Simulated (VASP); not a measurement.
# Band structure of LaCr₂Si₂C by spin

LaCr₂Si₂C, tetragonal, space group P4/mmm (No. 123); a = 4.071 Å and c = 5.566 Å. Calculated in VASP with the PBEsol+U functional (6 × 6 × 4 k-points). The cell of 6 atoms carries a moment of 4.66 μB. Zero is the Fermi level, the same for both spins.

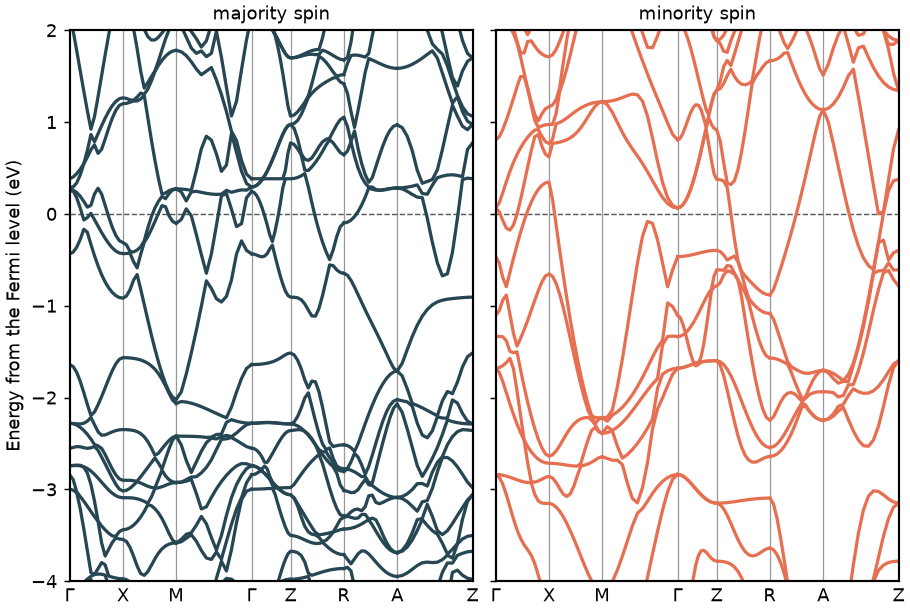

Two majority bands cross the Fermi level. Two minority bands cross the Fermi level. The bands are those of this one magnetic state; whether another order of the moments lies lower isn't tested here. The run says nothing on whether this crystal structure is the stable one.

Measured cost: 2.2 min on 8 MPI ranks of AMD EPYC 7R43 (Zen 3), shared host (VASP, SCF and bands, PBEsol+U, spin-polarised, LaCr2Si2C, 6 atoms, k-mesh 6×6×4, cutoff 520 eV).
